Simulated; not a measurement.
# Run report: FeCO₃, geometry relaxation (part 1 of 2)

FeCO₃ (R-3c, 10 atoms in the cell), computed with DFT PBE, scalar-relativistic, plane waves, PAW, spin-polarised.

The structure derives from an entry of the Crystallography Open Database. Figures and captions count atoms from 1; the log counts them from 0 in places.

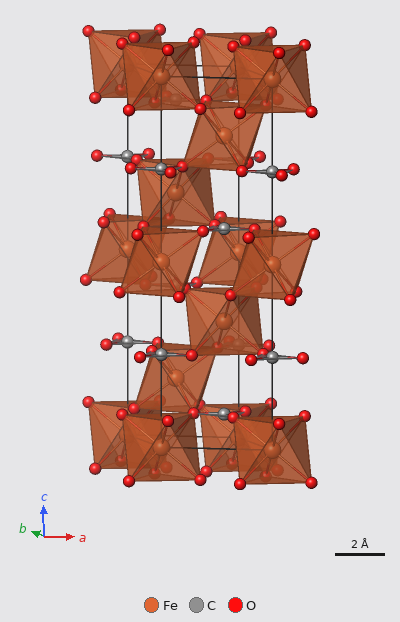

*The structure as given in the input (polyhedral view of the cell 3 times as large as that of the calculation, set on its symmetry axes, seen slightly off an axis; polyhedra are completed across the faces of the cell).*

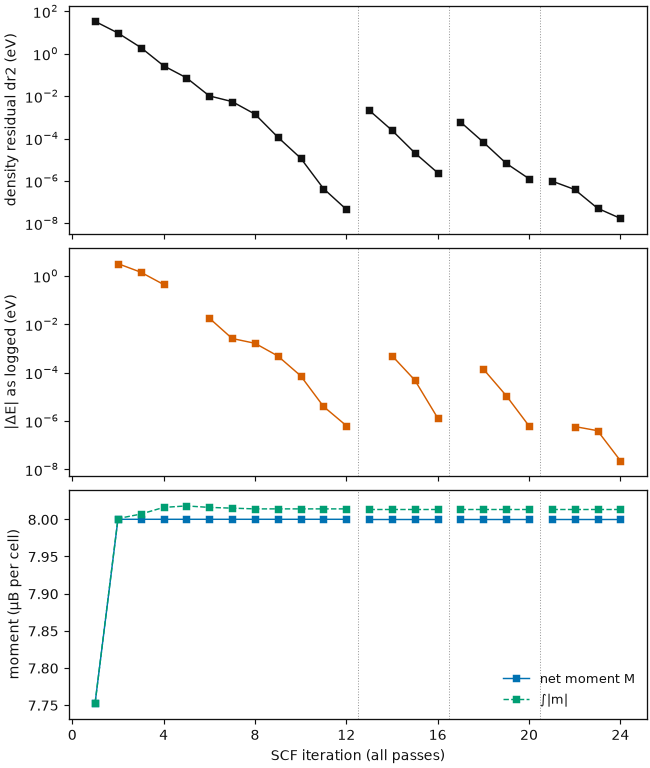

*Convergence of the self-consistent field: density residual dr2, size of the energy change and magnetic moment against the SCF iteration. The dotted lines part the SCF passes of the relaxation: geometry steps, rejected trials and re-solves on a re-selected basis.*

The passes take 12, 4, 4 and 4 iterations. The net moment goes from 7.8 to 8.0 μB per cell.

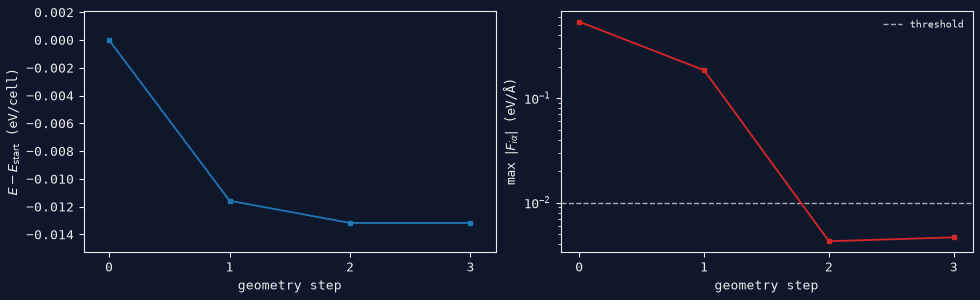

*Progress of the relaxation, step by step (the first geometry is step 0 here and step 1 in the log).*

After 3 geometry steps the energy has fallen by 13.2 meV per cell of the calculation. The largest force component goes from 0.54 to 0.0046 eV/Å. The largest moves, 0.008 Å, are those of O5, O6, O7, O8, O9 and O10. Fe and C stay in place. The lattice vectors keep their values. Distances before and after: C3–O5 1.286 → 1.294 Å, Fe1–O10 2.143 → 2.139 Å. The space group stays R-3c (No. 167). (Atoms are counted from 1 in the order of the input.)

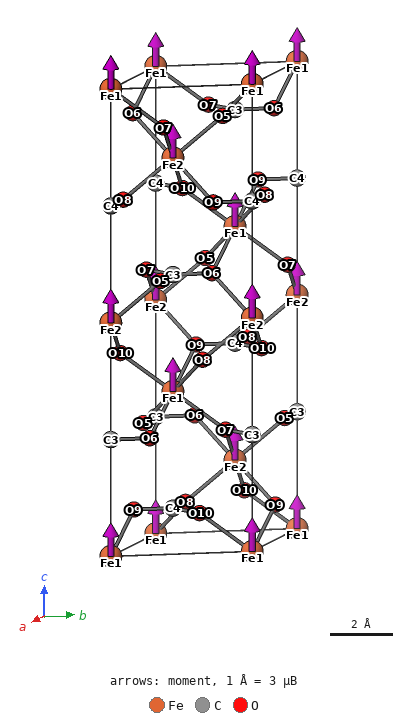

*Magnetic moments of the sites as pink arrows (ball-and-stick view of the cell 3 times as large as that of the calculation, set on its symmetry axes, seen slightly off an axis; atoms are numbered from 1 in the order of the input); small moments hardly show. The run is collinear, so the axis drawn is arbitrary.*

Site moments: Fe1, Fe2 (3.40 μB); all 6 O atoms (0.06 μB). They are counted near the atoms and needn't add up to the moment of the cell.

The input that produced these results follows, with the program's output.

**The input**
```yaml
crystal:
  lattice:
    - [2.34435, 1.3535111036, 5.1243333333]
    - [-2.34435, 1.3535111036, 5.1243333333]
    - [0.0, -2.7070222071, 5.1243333333]
  atoms:
    - { symbol: Fe, position: [0.0, 0.0, 0.0], spin: 3.76 }
    - { symbol: Fe, position: [0.5, 0.5, 0.5], spin: 3.76 }
    - { symbol: C, position: [0.25, 0.25, 0.25] }
    - { symbol: C, position: [0.75, 0.75, 0.75] }
    - { symbol: O, position: [0.5243, 0.9757, 0.25] }
    - { symbol: O, position: [0.25, 0.5243, 0.9757] }
    - { symbol: O, position: [0.9757, 0.25, 0.5243] }
    - { symbol: O, position: [0.4757, 0.0243, 0.75] }
    - { symbol: O, position: [0.75, 0.4757, 0.0243] }
    - { symbol: O, position: [0.0243, 0.75, 0.4757] }
basis:
  ecutwfc: 420
kpoints:
  mp_grid: { grid: [9, 9, 9] }
hamiltonian:
  xc: pbe
scf:
  occupations: { method: gaussian, width: 0.1 }
output:
  forces: true
  stress: true
  eigenvalues: true
  populations: true
magnetization:
  spin_polarized: true
relax:
  adjacent_minimum: "off"
  f_tol: 0.01
  max_steps: 40
```

Launch command:
```bash
dft run input.yaml --threads 4 --pin off --max-ram 10240MiB --backend cpu --events-out ev --progress --plain --runs-dir out
```

**The program's output**
```
Warning: output.stress: scf.convergence.dr2_threshold = 1e-7 eV (the SCF's general default) is looser than the 1e-9 eV advised for a printed stress (1e-10 eV for each atom of the cell: 10). What an SCF threshold leaves in a stress goes as its square root, and in the free energy as the threshold itself, and one threshold admits the most on a small cell: of the crystals measured, under no hybrid functional and no lock of the moments, on runs that ended without the residual-converged pass, on stresses that held no estimate of that error, the worst erred by over 100 MPa in a component at 1e-7 eV an atom and by under 5 at 1e-10. Every solve of this run answers to scf.convergence.dr2_threshold, and the tensor of one is reported: a single SCF on the reported geometry and on this run's grids (its basis.xc_grid and basis.ecutrho_ratio typed), with scf.convergence.dr2_threshold at 1e-9 eV or tighter, prints it and tightens no other solve. Else set scf.convergence.dr2_threshold to 1e-9 eV or tighter. The threshold is an SCF's pass mark: one that does not reach it within its budget of iterations ends unconverged, or closes short of it on a stop that the run arms, and scf.convergence.dr2_threshold's page says what that costs each kind of run
Engine: dft, aarch64-unknown-linux-gnu
Pseudopotentials: kind: paw
Pseudopotential: Fe, paw, valence charge 16, recommended cutoff 420 eV (normal), Fe.paw
Pseudopotential: C, paw, valence charge 4, recommended cutoff 420 eV (normal), C.paw
Pseudopotential: O, paw, valence charge 6, recommended cutoff 420 eV (normal), O.paw
Functional definition: PBE
  parameter kappa = 0.804
  parameter beta = 0.06672455060314922
  exchange = pbe_x(kappa = kappa, mu = beta*pi^2/3)
  correlation = pbe_c(beta = beta)
Crystal: 10 atoms, lattice volume = 97.560 Å³
Basis set: ecut = 420 eV, 1913 PW (Γ), exchange–correlation on 80×80×80 points (8 copies of the dense FFT grid, shifted against one another)
Bands: 52, of which v1, the nominal top of the filled ones, is band 38 counted from 1 (37 counted from 0)
Symmetry: 12 space group operations
Space group: R-3c (ITA 167), of the structure as read, at distance tolerance 4.6e-5 Å
Magnetic group: BNS 167.103 (UNI 1333), of the structure as read, at distance tolerance 4.6e-5 Å
k-points: 85 of 729
Non-local potential: Fe, projectors of the file, l = 0: 3, l = 1: 2, l = 2: 3, l = 3: 1
Non-local potential: C, projectors of the file, l = 0: 2, l = 1: 2, l = 2: 1
Non-local potential: O, projectors of the file, l = 0: 2, l = 1: 2, l = 2: 1
PAW form: soft (Blöchl's): semilocal exchange-correlation on the pseudo side does not see the compensation charge
PAW one-centre angular grid: Fe, 590 points (default); XC on 64 Gauss nodes
PAW one-centre angular grid: C, 110 points (default); XC on 64 Gauss nodes
PAW one-centre angular grid: O, 110 points (default); XC on 64 Gauss nodes
Initial density: superposition of atomic densities (chi_scale 0.1, normalization cell, long waves kept (reshape's long-wave potential 0.02 eV rms))
Starting moments: Σ|m| = 7.52 μB on 2 of 10 sites
Initial wavefunctions: pseudopotential atomic-orbital guess
Functional: x = pbe(κ = 0.804, μ = 0.2195149727645171), c = pbe(β = 0.06672455060314922)
SCF iter   1: F=—  HF=-12869.212365 eV  |F-HF|=—  |Δ(HF+E_count)|=         —  Δρ=1.02e-1 (↑1.02e-1 ↓9.07e-2)  dr2=3.32e1  dr2_m=4.19e-1  M=7.753 μB ∫|m|=7.753 μB  β_m=0.30  ethr=3.10e-3  ⟨swp⟩=6.7  Hψ=34120  notcnv=0  defer=61
Mixer restart at iter 1: flushing history
preconditioner: auto → Kerker (q_TF=auto, 2.617 Å⁻¹)  [metal: Δε(μ)=0.003 eV  Ē_g=14.224 eV  σ=0.100 eV  W_gap=0.02  n_scr=28 (ndim 8)  ℏωp=29.1 eV  f_vac=0.000  D(μ)=15.10/eV (n_scr^D=242)]
spin=Collinear: Kerker preconditioning applied to the charge; magnetization (m = ρ↑ − ρ↓) channel mixes plain (no charge-response kernel on spin).
SCF iter   2: F=—  HF=-12866.013466 eV  |F-HF|=—  |Δ(HF+E_count)|=    3.20e0  Δρ=5.55e-2 (↑5.55e-2 ↓3.92e-2)  dr2=9.41e0  dr2_m=2.43e-1  M=8.000 μB ∫|m|=8.001 μB  β_m=0.41  ethr=3.10e-3  ⟨swp⟩=3.0  Hψ=18770  notcnv=0  defer=1202
SCF iter   3: F=—  HF=-12864.593251 eV  |F-HF|=—  |Δ(HF+E_count)|=    1.42e0  Δρ=2.16e-2 (↑2.11e-2 ↓2.16e-2)  dr2=1.95e0  dr2_m=4.37e-2  M=8.000 μB ∫|m|=8.007 μB  β_m=0.56  ethr=3.10e-3  ⟨swp⟩=2.9  Hψ=15745  notcnv=0  defer=1122
SCF iter   4: F=—  HF=-12864.153294 eV  |F-HF|=—  |Δ(HF+E_count)|=   4.40e-1  Δρ=1.21e-2 (↑8.81e-3 ↓1.21e-2)  dr2=2.68e-1  dr2_m=1.33e-2  M=8.000 μB ∫|m|=8.016 μB  β_m=0.72  ethr=2.56e-3  ⟨swp⟩=2.5  Hψ=12758  notcnv=0  defer=990
SCF iter   5: F=—  HF=-12864.241137 eV  |F-HF|=—  |Δ(HF+E_count)|=         —  Δρ=6.72e-3 (↑4.18e-3 ↓6.72e-3)  dr2=7.27e-2  dr2_m=4.52e-3  M=8.000 μB ∫|m|=8.018 μB  β_m=0.72  ethr=3.52e-4  ⟨swp⟩=2.5  Hψ=15943  notcnv=0  defer=982
Mixer restart at iter 5: flushing history
SCF iter   6: F=—  HF=-12864.259022 eV  |F-HF|=—  |Δ(HF+E_count)|=   1.79e-2  Δρ=2.86e-3 (↑2.86e-3 ↓1.62e-3)  dr2=1.02e-2  dr2_m=1.63e-3  M=8.000 μB ∫|m|=8.016 μB  β_m=0.75  ethr=9.57e-5  ⟨swp⟩=2.0  Hψ=16484  notcnv=0  defer=982
SCF iter   7: F=—  HF=-12864.261590 eV  |F-HF|=—  |Δ(HF+E_count)|=   2.57e-3  Δρ=1.38e-3 (↑1.33e-3 ↓1.38e-3)  dr2=5.49e-3  dr2_m=7.84e-5  M=8.000 μB ∫|m|=8.015 μB  β_m=0.73  ethr=1.34e-5  ⟨swp⟩=2.0  Hψ=17195  notcnv=0  defer=982
SCF iter   8: F=—  HF=-12864.263223 eV  |F-HF|=—  |Δ(HF+E_count)|=   1.63e-3  Δρ=5.56e-4 (↑4.75e-4 ↓5.56e-4)  dr2=1.41e-3  dr2_m=7.07e-6  M=8.000 μB ∫|m|=8.014 μB  β_m=0.87  ethr=7.22e-6  ⟨swp⟩=2.0  Hψ=15648  notcnv=0  defer=982
SCF iter   9: F=—  HF=-12864.263710 eV  |F-HF|=—  |Δ(HF+E_count)|=   4.87e-4  Δρ=2.15e-4 (↑1.91e-4 ↓2.15e-4)  dr2=1.16e-4  dr2_m=2.73e-6  M=8.000 μB ∫|m|=8.014 μB  β_m=0.93  ethr=1.85e-6  ⟨swp⟩=2.0  Hψ=12634  notcnv=0  defer=982
SCF iter  10: F=—  HF=-12864.263784 eV  |F-HF|=—  |Δ(HF+E_count)|=   7.37e-5  Δρ=7.62e-5 (↑6.21e-5 ↓7.62e-5)  dr2=1.19e-5  dr2_m=2.14e-7  M=8.000 μB ∫|m|=8.014 μB  β_m=0.91  ethr=1.52e-7  ⟨swp⟩=2.0  Hψ=12985  notcnv=0  defer=982
SCF iter  11: F=—  HF=-12864.263788 eV  |F-HF|=—  |Δ(HF+E_count)|=   3.98e-6  Δρ=1.70e-5 (↑1.25e-5 ↓1.70e-5)  dr2=4.35e-7  dr2_m=4.08e-8  M=8.000 μB ∫|m|=8.014 μB  β_m=0.95  ethr=1.56e-8  ⟨swp⟩=2.0  Hψ=13964  notcnv=0  defer=982
SCF iter  12: F=-12864.263788 eV  HF=-12864.263788 eV  |F-HF|=1.65e-8  |Δ(HF+E_count)|=   6.38e-7  Δρ=5.10e-6 (↑3.82e-6 ↓5.10e-6)  dr2=4.55e-8  dr2_m=1.39e-9  M=8.000 μB ∫|m|=8.014 μB  ethr=5.72e-10  ⟨swp⟩=12.8  Hψ=41048  notcnv=0
SCF 1 converged in 12 iterations: F = -12864.263788 eV  dr2 = 4.55e-8
  greatest PAW one-centre occupation: 1.005 electrons in one spin orbital (limit 2), on the Fe atom at site 0 (counted from 0), in its partial waves of l = 1
relax step   1: F+E_penalty+E_count = -12864.26378836 eV  Δ(F+E_penalty+E_count) = +0.000e0 eV  max|allowed force component| = 5.396e-1 eV/Å  Δτ_max = 0.0000 Å  (12 SCF iters, dr2 threshold 2.50e-6 eV, accepted)
Initial density: handed on by an earlier stage of this run
Starting moments: Σ|m| = 7.52 μB on 2 of 10 sites; this step starts from the density that it was given
Initial wavefunctions: those handed on with the density
iter 1 solved again at ethr=2.63e-6 eV; its pass at ethr=3.10e-3 eV (dr2=2.00e-3 eV) is discarded
SCF iter   1: F=—  HF=-12864.275905 eV  |F-HF|=—  |Δ(HF+E_count)|=         —  Δρ=1.07e-3 (↑1.07e-3 ↓9.71e-4)  dr2=2.15e-3  dr2_m=2.11e-5  M=8.000 μB ∫|m|=8.014 μB  β_m=0.65  ethr=2.63e-6  ⟨swp⟩=1.1  Hψ=21989  notcnv=0  defer=967
preconditioner: auto → Kerker (q_TF=auto, 2.420 Å⁻¹)  [metal: Δε(μ)=0.004 eV  Ē_g=14.504 eV  σ=0.100 eV  W_gap=0.02  n_scr=20 (ndim 8)  ℏωp=29.1 eV  f_vac=0.024  D(μ)=11.15/eV (n_scr^D=150)]
spin=Collinear: Kerker preconditioning applied to the charge; magnetization (m = ρ↑ − ρ↓) channel mixes plain (no charge-response kernel on spin).
SCF iter   2: F=—  HF=-12864.275404 eV  |F-HF|=—  |Δ(HF+E_count)|=   5.01e-4  Δρ=3.37e-4 (↑3.37e-4 ↓3.00e-4)  dr2=2.43e-4  dr2_m=3.75e-6  M=8.000 μB ∫|m|=8.014 μB  β_m=0.55  ethr=2.63e-6  ⟨swp⟩=2.0  Hψ=12802  notcnv=0  defer=971
SCF iter   3: F=—  HF=-12864.275356 eV  |F-HF|=—  |Δ(HF+E_count)|=   4.87e-5  Δρ=1.03e-4 (↑1.03e-4 ↓1.03e-4)  dr2=2.10e-5  dr2_m=9.21e-7  M=8.000 μB ∫|m|=8.014 μB  β_m=0.59  ethr=3.19e-7  ⟨swp⟩=2.6  Hψ=14043  notcnv=0  defer=971
SCF iter   4: F=-12864.275355 eV  HF=-12864.275354 eV  |F-HF|=8.41e-7  |Δ(HF+E_count)|=   1.33e-6  Δρ=4.31e-5 (↑3.44e-5 ↓4.31e-5)  dr2=2.42e-6  dr2_m=1.48e-7  M=8.000 μB ∫|m|=8.014 μB  ethr=2.39e-8  ⟨swp⟩=10.5  Hψ=40144  notcnv=0
SCF 2 converged in 4 iterations: F = -12864.275355 eV  dr2 = 2.42e-6
relax step   2: F+E_penalty+E_count = -12864.27535524 eV  Δ(F+E_penalty+E_count) = -1.157e-2 eV  max|allowed force component| = 1.854e-1 eV/Å  Δτ_max = 0.0053 Å  (4 SCF iters, dr2 threshold 1.82e-5 eV, accepted)
SCF iter   1: F=—  HF=-12864.277107 eV  |F-HF|=—  |Δ(HF+E_count)|=         —  Δρ=5.59e-4 (↑5.59e-4 ↓5.12e-4)  dr2=6.01e-4  dr2_m=7.33e-6  M=8.000 μB ∫|m|=8.014 μB  β_m=0.65  ethr=7.89e-6  ⟨swp⟩=2.0  Hψ=16476  notcnv=0  defer=838
preconditioner: auto → Kerker (q_TF=auto, 2.420 Å⁻¹)  [metal: Δε(μ)=0.002 eV  Ē_g=14.493 eV  σ=0.100 eV  W_gap=0.01  n_scr=20 (ndim 8)  ℏωp=29.1 eV  f_vac=0.024  D(μ)=11.15/eV (n_scr^D=150)]
spin=Collinear: Kerker preconditioning applied to the charge; magnetization (m = ρ↑ − ρ↓) channel mixes plain (no charge-response kernel on spin).
SCF iter   2: F=—  HF=-12864.276968 eV  |F-HF|=—  |Δ(HF+E_count)|=   1.40e-4  Δρ=1.80e-4 (↑1.80e-4 ↓1.65e-4)  dr2=6.72e-5  dr2_m=1.54e-6  M=8.000 μB ∫|m|=8.014 μB  β_m=0.55  ethr=7.91e-7  ⟨swp⟩=2.5  Hψ=14406  notcnv=0  defer=841
SCF iter   3: F=—  HF=-12864.276956 eV  |F-HF|=—  |Δ(HF+E_count)|=   1.12e-5  Δρ=6.18e-5 (↑5.62e-5 ↓6.18e-5)  dr2=6.77e-6  dr2_m=3.87e-7  M=8.000 μB ∫|m|=8.014 μB  β_m=0.61  ethr=8.85e-8  ⟨swp⟩=2.6  Hψ=13946  notcnv=0  defer=841
SCF iter   4: F=-12864.276957 eV  HF=-12864.276957 eV  |F-HF|=3.58e-7  |Δ(HF+E_count)|=   6.24e-7  Δρ=3.01e-5 (↑1.93e-5 ↓3.01e-5)  dr2=1.27e-6  dr2_m=9.26e-8  M=8.000 μB ∫|m|=8.014 μB  ethr=2.83e-9  ⟨swp⟩=10.0  Hψ=40780  notcnv=0
SCF 3 converged in 4 iterations: F = -12864.276957 eV  dr2 = 1.27e-6
```

The PBE relaxation behind this (10 atoms in its input) took 49 s of wall time on 4 threads (processor not recorded). The program was a development build.
